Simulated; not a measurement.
# Atomic motion in the optical modes of Mg₂Si

Mg₂Si in the cubic space group Fm3̄m, a = 6.326 Å. Drawn are two of the zone-centre modes. The arrows give direction and relative size of each atom's displacement. Modes computed with PBEsol by linear response, at the computed lattice constants.

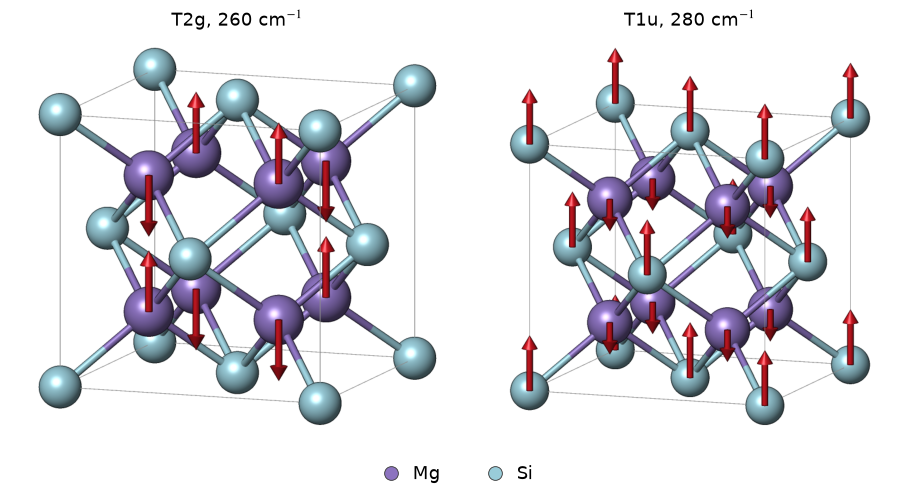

The T2g mode at 260 cm⁻¹ is threefold, so the motion can also point elsewhere; in it only Mg atoms move. The T1u mode at 280 cm⁻¹ is threefold, so the motion can also point elsewhere; in it Si has 63 % of the kinetic energy.

Measured cost: 5.5 s on 4 threads of Arm Neoverse V2, shared host (DFPT phonons, PBEsol, Mg2Si, 3 atoms, k-mesh 10×10×10, cutoff 420 eV).
